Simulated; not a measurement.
## Charge state −1 of Ba_Al in AlN (P6_3mc)

Aim: the structure, spin and electronic states of Ba_Al in AlN (P6_3mc) with charge −1. The model is a cell of 72 host atoms with 1 Al taken out and 1 Ba put in.

Calculated with an electronic-structure code; plane-wave PAW DFT, r2SCAN; relaxation and single points of a defect supercell at fixed charge in a uniform background.

### Step 1. Starting point

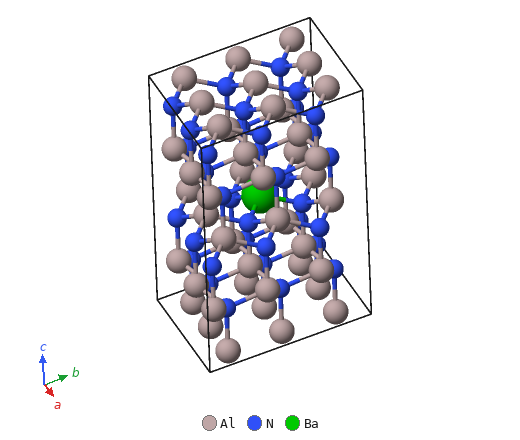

The cell as given, slightly off an axis (aluminium light grey, nitrogen blue, barium green). Some periodic images of atoms are drawn too.

The cell holds 72 atoms: 35 Al, 36 N and 1 Ba. Cell: a = 9.320 Å, b = 9.320 Å, c = 9.956 Å, α = 90.0°, β = 90.0°, γ = 120.0°. It derives from AlN (space group P6_3mc). Nearest the centre at fractional (0.444, 0.556, 0.500): Ba34 at 0.00 Å, N11 at 1.89 Å, N43 at 1.89 Å, N35 at 1.89 Å, N40 at 1.90 Å, Al9 at 3.07 Å, Al13 at 3.07 Å, Al41 at 3.07 Å. The cell carries charge −1.

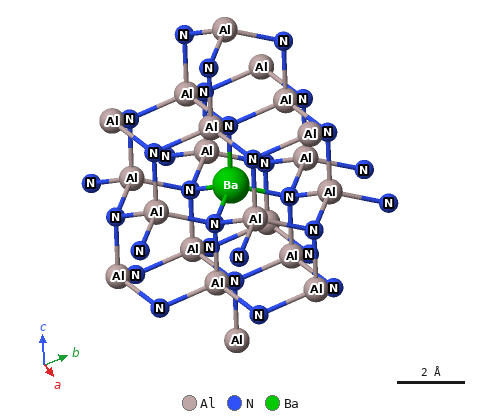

The atoms within 5 Å of the centre.

Structure file:

```xyz
72
Lattice="9.3196 0.0000 0.0000 -4.6598 8.0710 0.0000 0.0000 0.0000 9.9565" Properties=species:S:1:pos:R:3 pbc="T T T"
Al    1.5533    0.8968    2.4852
Al    0.0000    1.7936    4.9743
N     1.5533    0.8968    4.3848
N     0.0000    1.7936    1.8957
Al    1.5533    0.8968    7.4634
Al    0.0000    1.7936    9.9525
N     1.5533    0.8968    9.3631
N     0.0000    1.7936    6.8739
Al    0.0000    3.5871    2.4852
Al   -1.5533    4.4839    4.9743
N     0.0000    3.5871    4.3848
N    -1.5533    4.4839    1.8957
Al    0.0000    3.5871    7.4634
Al   -1.5533    4.4839    9.9525
N     0.0000    3.5871    9.3631
N    -1.5533    4.4839    6.8739
Al   -1.5533    6.2774    2.4852
Al   -3.1065    7.1742    4.9743
N    -1.5533    6.2774    4.3848
N    -3.1065    7.1742    1.8957
Al   -1.5533    6.2774    7.4634
Al   -3.1065    7.1742    9.9525
N    -1.5533    6.2774    9.3631
N    -3.1065    7.1742    6.8739
Al    4.6598    0.8968    2.4852
Al    3.1065    1.7936    4.9743
N     4.6598    0.8968    4.3848
N     3.1065    1.7936    1.8957
Al    4.6598    0.8968    7.4634
Al    3.1065    1.7936    9.9525
N     4.6598    0.8968    9.3631
N     3.1065    1.7936    6.8739
Al    3.1065    3.5871    2.4852
Ba    1.5533    4.4839    4.9743
N     3.1065    3.5871    4.3848
N     1.5533    4.4839    1.8957
Al    3.1065    3.5871    7.4634
Al    1.5533    4.4839    9.9525
N     3.1065    3.5871    9.3631
N     1.5533    4.4839    6.8739
Al    1.5533    6.2774    2.4852
Al    0.0000    7.1742    4.9743
N     1.5533    6.2774    4.3848
N     0.0000    7.1742    1.8957
Al    1.5533    6.2774    7.4634
Al    0.0000    7.1742    9.9525
N     1.5533    6.2774    9.3631
N     0.0000    7.1742    6.8739
Al    7.7663    0.8968    2.4852
Al    6.2130    1.7936    4.9743
N     7.7663    0.8968    4.3848
N     6.2130    1.7936    1.8957
Al    7.7663    0.8968    7.4634
Al    6.2130    1.7936    9.9525
N     7.7663    0.8968    9.3631
N     6.2130    1.7936    6.8739
Al    6.2130    3.5871    2.4852
Al    4.6598    4.4839    4.9743
N     6.2130    3.5871    4.3848
N     4.6598    4.4839    1.8957
Al    6.2130    3.5871    7.4634
Al    4.6598    4.4839    9.9525
N     6.2130    3.5871    9.3631
N     4.6598    4.4839    6.8739
Al    4.6598    6.2774    2.4852
Al    3.1065    7.1742    4.9743
N     4.6598    6.2774    4.3848
N     3.1065    7.1742    1.8957
Al    4.6598    6.2774    7.4634
Al    3.1065    7.1742    9.9525
N     4.6598    6.2774    9.3631
N     3.1065    7.1742    6.8739
```

Screening for the image-charge correction: ε∞ = (4.49, 4.49, 4.72), ε0 = (8.15, 8.15, 9.65), computed on the host (DFPT, PBEsol, on the r2SCAN cell), and a cell off the functional's own equilibrium shifts the ionic part.

The cell's shortest repeat is 9.3 Å.

### Step 2. Relaxing the atoms, r2SCAN

Each atom starts 0.05 Å or so off its site in a random direction: a symmetric start keeps its symmetry, and would miss off-centre moves and Jahn–Teller distortions. Forces are taken at one point at (¼, ¼, ¼). The cell holds 1 electron more than the neutral one, with a uniform background that keeps it neutral on the whole.

Contents of qm1.relax/input.yaml:

```yaml
crystal:
  lattice:
    - [9.31956554, 9.0e-08, 0.0]
    - [-4.65978284, 8.07098046, 0.0]
    - [0.0, 0.0, 9.95647772]
  atoms:
    - { symbol: Al, position: [0.22222222, 0.11111111, 0.24960167] }
    - { symbol: Al, position: [0.11111111, 0.22222222, 0.49960167] }
    - { symbol: "N", position: [0.22222222, 0.11111111, 0.44039833] }
    - { symbol: "N", position: [0.11111111, 0.22222222, 0.19039833] }
    - { symbol: Al, position: [0.22222222, 0.11111111, 0.74960167] }
    - { symbol: Al, position: [0.11111111, 0.22222222, 0.99960167] }
    - { symbol: "N", position: [0.22222222, 0.11111111, 0.94039833] }
    - { symbol: "N", position: [0.11111111, 0.22222222, 0.69039833] }
    - { symbol: Al, position: [0.22222222, 0.44444444, 0.24960167] }
    - { symbol: Al, position: [0.11111111, 0.55555556, 0.49960167] }
    - { symbol: "N", position: [0.22222222, 0.44444444, 0.44039833] }
    - { symbol: "N", position: [0.11111111, 0.55555556, 0.19039833] }
    - { symbol: Al, position: [0.22222222, 0.44444444, 0.74960167] }
    - { symbol: Al, position: [0.11111111, 0.55555556, 0.99960167] }
    - { symbol: "N", position: [0.22222222, 0.44444444, 0.94039833] }
    - { symbol: "N", position: [0.11111111, 0.55555556, 0.69039833] }
    - { symbol: Al, position: [0.22222222, 0.77777778, 0.24960167] }
    - { symbol: Al, position: [0.11111111, 0.88888889, 0.49960167] }
    - { symbol: "N", position: [0.22222222, 0.77777778, 0.44039833] }
    - { symbol: "N", position: [0.11111111, 0.88888889, 0.19039833] }
    - { symbol: Al, position: [0.22222222, 0.77777778, 0.74960167] }
    - { symbol: Al, position: [0.11111111, 0.88888889, 0.99960167] }
    - { symbol: "N", position: [0.22222222, 0.77777778, 0.94039833] }
    - { symbol: "N", position: [0.11111111, 0.88888889, 0.69039833] }
    - { symbol: Al, position: [0.55555556, 0.11111111, 0.24960167] }
    - { symbol: Al, position: [0.44444444, 0.22222222, 0.49960167] }
    - { symbol: "N", position: [0.55555556, 0.11111111, 0.44039833] }
    - { symbol: "N", position: [0.44444444, 0.22222222, 0.19039833] }
    - { symbol: Al, position: [0.55555556, 0.11111111, 0.74960167] }
    - { symbol: Al, position: [0.44444444, 0.22222222, 0.99960167] }
    - { symbol: "N", position: [0.55555556, 0.11111111, 0.94039833] }
    - { symbol: "N", position: [0.44444444, 0.22222222, 0.69039833] }
    - { symbol: Al, position: [0.55555556, 0.44444444, 0.24960167] }
    - { symbol: Ba, position: [0.44444444, 0.55555556, 0.49960167] }
    - { symbol: "N", position: [0.55555556, 0.44444444, 0.44039833] }
    - { symbol: "N", position: [0.44444444, 0.55555556, 0.19039833] }
    - { symbol: Al, position: [0.55555556, 0.44444444, 0.74960167] }
    - { symbol: Al, position: [0.44444444, 0.55555556, 0.99960167] }
    - { symbol: "N", position: [0.55555556, 0.44444444, 0.94039833] }
    - { symbol: "N", position: [0.44444444, 0.55555556, 0.69039833] }
    - { symbol: Al, position: [0.55555556, 0.77777778, 0.24960167] }
    - { symbol: Al, position: [0.44444444, 0.88888889, 0.49960167] }
    - { symbol: "N", position: [0.55555556, 0.77777778, 0.44039833] }
    - { symbol: "N", position: [0.44444444, 0.88888889, 0.19039833] }
    - { symbol: Al, position: [0.55555556, 0.77777778, 0.74960167] }
    - { symbol: Al, position: [0.44444444, 0.88888889, 0.99960167] }
    - { symbol: "N", position: [0.55555556, 0.77777778, 0.94039833] }
    - { symbol: "N", position: [0.44444444, 0.88888889, 0.69039833] }
    - { symbol: Al, position: [0.88888889, 0.11111111, 0.24960167] }
    - { symbol: Al, position: [0.77777778, 0.22222222, 0.49960167] }
    - { symbol: "N", position: [0.88888889, 0.11111111, 0.44039833] }
    - { symbol: "N", position: [0.77777778, 0.22222222, 0.19039833] }
    - { symbol: Al, position: [0.88888889, 0.11111111, 0.74960167] }
    - { symbol: Al, position: [0.77777778, 0.22222222, 0.99960167] }
    - { symbol: "N", position: [0.88888889, 0.11111111, 0.94039833] }
    - { symbol: "N", position: [0.77777778, 0.22222222, 0.69039833] }
    - { symbol: Al, position: [0.88888889, 0.44444444, 0.24960167] }
    - { symbol: Al, position: [0.77777778, 0.55555556, 0.49960167] }
    - { symbol: "N", position: [0.88888889, 0.44444444, 0.44039833] }
    - { symbol: "N", position: [0.77777778, 0.55555556, 0.19039833] }
    - { symbol: Al, position: [0.88888889, 0.44444444, 0.74960167] }
    - { symbol: Al, position: [0.77777778, 0.55555556, 0.99960167] }
    - { symbol: "N", position: [0.88888889, 0.44444444, 0.94039833] }
    - { symbol: "N", position: [0.77777778, 0.55555556, 0.69039833] }
    - { symbol: Al, position: [0.88888889, 0.77777778, 0.24960167] }
    - { symbol: Al, position: [0.77777778, 0.88888889, 0.49960167] }
    - { symbol: "N", position: [0.88888889, 0.77777778, 0.44039833] }
    - { symbol: "N", position: [0.77777778, 0.88888889, 0.19039833] }
    - { symbol: Al, position: [0.88888889, 0.77777778, 0.74960167] }
    - { symbol: Al, position: [0.77777778, 0.88888889, 0.99960167] }
    - { symbol: "N", position: [0.88888889, 0.77777778, 0.94039833] }
    - { symbol: "N", position: [0.77777778, 0.88888889, 0.69039833] }
  host:
    repeats: [3, 3, 2]
    atoms:
      - { symbol: Al, position: [0.66666667, 0.33333333, 0.49920333] }
      - { symbol: Al, position: [0.33333333, 0.66666667, 0.99920333] }
      - { symbol: "N", position: [0.66666667, 0.33333333, 0.88079667] }
      - { symbol: "N", position: [0.33333333, 0.66666667, 0.38079667] }
total_charge: -1
basis:
  ecutwfc: 500
  xc_grid: 2
hamiltonian:
  xc: r2scan
  pseudopotentials: { kind: paw, paw: { folder: soft_1 } }
kpoints:
  mp_grid: { grid: [1, 1, 1], shift: [0.25, 0.25, 0.25] }
scf:
  occupations: { method: fixed }
  max_iter: 100
output:
  forces: true
  charged_corrections:
    epsilon: [4.49, 4.49, 4.72]
    static_epsilon: [8.15, 8.15, 9.65]
    defect_position: [0.444444, 0.555556, 0.499602]
relax:
  f_tol: 0.02
  max_steps: 80
  random_displacement: { amplitude: 0.05, seed: 4042 }
checkpoint:
  write: "../qm1.relax.run"
  compress: false
  write_wavefunctions: true
  write_every: 100000
```

On the command line:

```console
dft run input.yaml --threads 4 --pin off --max-ram 7536MiB --backend cpu --events-out ev --progress --plain --runs-dir out
```

Numbers of over 12 decimals in the logs are rounded to 6 here.

What it wrote:

```text
[... repeated set-up lines and file paths are left out, and long positions are rounded to six places ...]
Engine: dft, aarch64-unknown-linux-gnu
Pseudopotentials: kind: paw
Pseudopotential: Al, paw, valence charge 3, recommended cutoff 500 eV (meta_gga), soft_1/Al.paw
Pseudopotential: N, paw, valence charge 5, recommended cutoff 500 eV (meta_gga), soft_1/N.paw
Pseudopotential: Ba, paw, valence charge 10, recommended cutoff 500 eV (meta_gga), soft_1/Ba.paw
Functional definition: r2SCAN
  parameter k0 = 0.174
  parameter k1 = 0.065
  parameter a1 = 4.9479
  exchange = r2scan_x(k0 = k0, k1 = k1, a1 = a1)
  correlation = r2scan_c
Crystal: 72 atoms, lattice volume = 748.907 Å³
Basis set: ecut = 500 eV, 18913 PW (Γ), exchange–correlation on 144×144×150 points (8 copies of the dense FFT grid, shifted against one another)
Bands: 220, of which v1, the nominal top of the filled ones, is band 148 counted from 1 (147 counted from 0)
Symmetry: 1 space group operations
k-points: 1
Non-local potential: Al, projectors of the file, l = 0: 2, l = 1: 2, l = 2: 1
Non-local potential: N, projectors of the file, l = 0: 2, l = 1: 2, l = 2: 1
Non-local potential: Ba, projectors of the file, l = 0: 3, l = 1: 2, l = 2: 2, l = 3: 2
PAW form: soft (Blöchl's): semilocal exchange-correlation on the pseudo side does not see the compensation charge
PAW frozen core: Al, regenerated for the run's functional (the file was generated under x = pbe(κ = 0.804, μ = 0.219515), c = pbe(β = 0.066725))
PAW frozen core: N, regenerated for the run's functional (the file was generated under x = pbe(κ = 0.804, μ = 0.219515), c = pbe(β = 0.066725))
PAW frozen core: Ba, regenerated for the run's functional (the file was generated under x = pbe(κ = 0.804, μ = 0.219515), c = pbe(β = 0.066725))
PAW one-centre angular grid: Al, 302 points (default); XC on 160 Gauss nodes
PAW one-centre angular grid: N, 302 points (default); XC on 160 Gauss nodes
PAW one-centre angular grid: Ba, 302 points (default); XC on 160 Gauss nodes
Initial density: superposition of atomic densities (chi_scale 0.1, normalization cell, long waves kept (reshape's long-wave potential 0.25 eV rms))
Initial wavefunctions: pseudopotential atomic-orbital guess
Functional: x = r2scan, c = r2scan; τ floored in thin density (d = 2e-4 eV/Å³)
SCF iter   1: F=—  HF=-38865.739557 eV  |F-HF|=—  |Δ(HF+E_count)|=         —  Δρ=1.35e-1  dr2=2.02e2  dr2_τ=2.04e1  ethr=3.10e-3  ⟨swp⟩=6.0  Hψ=762  notcnv=0  defer=69
preconditioner: auto → Resta (q_TF=auto, 2.337 Å⁻¹)  ε∞=3.4  [insulator: Δε(μ)=4.946 eV  Ē_g=15.171 eV  n_scr=162 (ndim 8)  ℏωp=23.3 eV  f_vac=0.000  ε∞_Penn≈3.4]
SCF iter   2: F=—  HF=-38815.585126 eV  |F-HF|=—  |Δ(HF+E_count)|=    5.02e1  Δρ=4.78e-2  dr2=1.74e1  dr2_τ=3.63e0  ethr=3.10e-3  ⟨swp⟩=4.0  Hψ=401  notcnv=0  defer=66
SCF iter   3: F=—  HF=-38817.928567 eV  |F-HF|=—  |Δ(HF+E_count)|=    2.34e0  Δρ=2.35e-2  dr2=2.78e0  dr2_τ=1.74e-1  ethr=3.10e-3  ⟨swp⟩=4.0  Hψ=387  notcnv=0  defer=69
SCF iter   4: F=—  HF=-38818.230892 eV  |F-HF|=—  |Δ(HF+E_count)|=   3.02e-1  Δρ=5.81e-3  dr2=2.87e-1  dr2_τ=3.98e-2  ethr=9.39e-4  ⟨swp⟩=3.0  Hψ=383  notcnv=0  defer=67
SCF iter   5: F=—  HF=-38818.205298 eV  |F-HF|=—  |Δ(HF+E_count)|=   2.56e-2  Δρ=1.82e-3  dr2=2.66e-2  dr2_τ=5.14e-3  ethr=9.70e-5  ⟨swp⟩=4.0  Hψ=309  notcnv=0  defer=70
SCF iter   6: F=—  HF=-38818.203329 eV  |F-HF|=—  |Δ(HF+E_count)|=   1.97e-3  Δρ=4.77e-4  dr2=1.19e-3  dr2_τ=1.45e-4  ethr=8.99e-6  ⟨swp⟩=2.0  Hψ=377  notcnv=0  defer=70
SCF iter   7: F=—  HF=-38818.203439 eV  |F-HF|=—  |Δ(HF+E_count)|=   1.10e-4  Δρ=1.39e-4  dr2=1.42e-4  dr2_τ=1.60e-5  ethr=4.01e-7  ⟨swp⟩=2.0  Hψ=301  notcnv=0  defer=70
SCF iter   8: F=—  HF=-38818.203450 eV  |F-HF|=—  |Δ(HF+E_count)|=   1.08e-5  Δρ=4.32e-5  dr2=1.34e-5  dr2_τ=2.08e-6  ethr=4.80e-8  ⟨swp⟩=2.0  Hψ=302  notcnv=0  defer=70
[...]
relax step   8: F+E_penalty+E_count = -38834.00404000 eV  Δ(F+E_penalty+E_count) = -1.386e-3 eV  max|allowed force component| = 1.548e-2 eV/Å  Δτ_max = 0.0100 Å  (4 SCF iters, dr2 threshold 5.34e-6 eV, accepted)
relax step   9: F+E_penalty+E_count = -38834.00404019 eV  Δ(F+E_penalty+E_count) = -1.914e-7 eV  max|allowed force component| = 1.541e-2 eV/Å  Δτ_max = 0.0000 Å  (3 SCF iters, accepted)
NSCF: frozen V_eff on 1 k-points
[...]
SCF 10 converged in 2 iterations: F = -38834.004040 eV  dr2 = 7.37e-9
NSCF: frozen V_eff on 1 k-points
[...]
SCF converged after 2 iterations
Free energy (F): -38834.004040 eV
Harris-Foulkes:  -38834.004040 eV  (|F-HF|=2.34e-9)
Internal energy: -38834.004040 eV  (E = F + TS)
E sigma→0 (E₀):  -38834.004040 eV
Fermi energy:    8.451004 eV
--- Per-component energies (eV) ---
  E_band       = 484.310205
  E_kinetic    = 5866.665474
  E_local      = -7723.228615  (includes V_loc(G=0)·N_el)
  E_nonlocal   = 1664.242236
  E_hartree    = 2878.054876
  E_xc         = -3636.179974
  E_vxc        = -4380.704883  (∫ρ·V_xc dr)
  E_paw        = -26535.626595  (= ΣΔE_a)
  E_vpaw       = -931.884479  (= ΣTr[D̂ρ^β])
  E_aug_tail   = 0.000329  (compensation charges beyond the density's cutoff)
  E_vtau       = 233.110311  (kinetic-family band-sum trace: ∫τ·v_τ [+ j·A + Jᵃ·Aᵃ] dr)
  E_ewald      = -11344.834075
  E_core_change = -3.097697  (= ΣΔE_core)
  E_smearing   = -0.000000  (= −TS)
  E_closure    = 0.000000  (closes the sum)
  E_deformation_potential = -17.846376  (in the stress; not in F)
  Σ components = -38834.004040   (vs F -38834.004040, Δ=0.00e0)
--- Forces (eV/Å), atoms counted from 1 ---
  atom   1  Al     0.00057516     0.00335866    -0.00078955
  atom   2  Al     0.00126027     0.00345706    -0.00369971
  [... 6 atoms left out ...]
  atom   9  Al     0.00875620     0.00634130    -0.00025684
  [... 1 atom left out ...]
  atom  11  N     -0.01253515    -0.00609202    -0.00329789
  [... 1 atom left out ...]
  atom  13  Al    -0.00383240    -0.00257724     0.00325187
  [... 20 atoms left out ...]
  atom  34  Ba     0.00727616     0.00382864    -0.00788953
  atom  35  N      0.00770663    -0.00596878    -0.00375767
  [... 1 atom left out ...]
  atom  37  Al     0.00385901    -0.00235687     0.00278801
  [... 2 atoms left out ...]
  atom  40  N     -0.00147920    -0.00003526    -0.00842797
  atom  41  Al     0.00085917    -0.00985517     0.00135755
  [... 1 atom left out ...]
  atom  43  N     -0.00291922     0.00758890    -0.00088799
  [... 1 atom left out ...]
  atom  45  Al     0.00099284     0.00478640     0.00490921
  [... 27 atoms left out ...]
  max |Σ_I F_I| component: 2.72e-2 eV/Å
--- Charged-cell corrections in eV (Makov–Payne, q = -1.000 e, ε = [8.150, 8.150, 9.650]) ---
  F (periodic)     = -38834.004040  (uncorrected; the corrections below are reported, never added to it)
  E_corr1          = +0.262777  (monopole, q²α_M/2ε̄L, of the cell on which ε is isotropic)
  F Makov-Payne    = -38833.741263  (F + E_corr1; no measured alignment; for a localised charge, not one spread in a band: unchecked)
  no potential alignment in this run, which stands beside a crystal: run the host's input off dft write-host-input, and read the two finished runs by dft place-levels (neither reads a slab, a wire or a sheet, whose cell leaves a vacuum)
--- Band table (eV) ---
  k-point 0: bands = ["-17.4846", "-8.4828", "-8.1950", "-8.1708", [... 212 left out ...] "18.2348", "18.3156", "18.4052", "18.4908"]
--- Relaxed structure (9 steps of the walk, 9 accepted, 0 SCFs on fresh bases) ---
  F+E_penalty+E_count = -38834.00404019 eV   max|allowed force component| = 1.541e-2 eV/Å
  atoms:
    - { symbol: Al, position: [0.221963, 0.111189, 0.249496] }
    - { symbol: Al, position: [0.105644, 0.221506, 0.495682] }
    [... 6 atoms left out ...]
    - { symbol: Al, position: [0.217328, 0.442783, 0.239226] }
    [... 1 atom left out ...]
    - { symbol: N, position: [0.178284, 0.423689, 0.419845] }
    [... 1 atom left out ...]
    - { symbol: Al, position: [0.214671, 0.441421, 0.766708] }
    [... 20 atoms left out ...]
    - { symbol: Ba, position: [0.445444, 0.554941, 0.517730] }
    - { symbol: N, position: [0.577851, 0.422506, 0.419558] }
    [... 1 atom left out ...]
    - { symbol: Al, position: [0.559149, 0.441266, 0.766847] }
    [... 2 atoms left out ...]
    - { symbol: N, position: [0.444442, 0.555984, 0.764983] }
    - { symbol: Al, position: [0.557616, 0.783070, 0.239221] }
    [... 1 atom left out ...]
    - { symbol: N, position: [0.576797, 0.822216, 0.419829] }
    [... 1 atom left out ...]
    - { symbol: Al, position: [0.558981, 0.785747, 0.766687] }
    [... 27 atoms left out ...]
```

It took 1.9 min on 4 threads of Arm Neoverse V1, shared host; peak memory 1.7 GiB; 7.1 min of CPU time.

(Part 1 of 2 ends here.)

[Logs are printed without paths, hosts, clocks, repeated set-up lines and the standing remarks that a program may print on its own settings, such as how far it seeks lower states.]

[Hosts, paths, dates, database ids (printed as entryN), source tags and the programs' standing remarks are cut or masked in the printed files.]

[A defect's name tells the site on which it was built; relaxed atoms can leave that site.]

[For some hosts the program warned that the k-mesh of the response run may be too coarse for force constants and the static dielectric constant; such warnings are not shown here.]
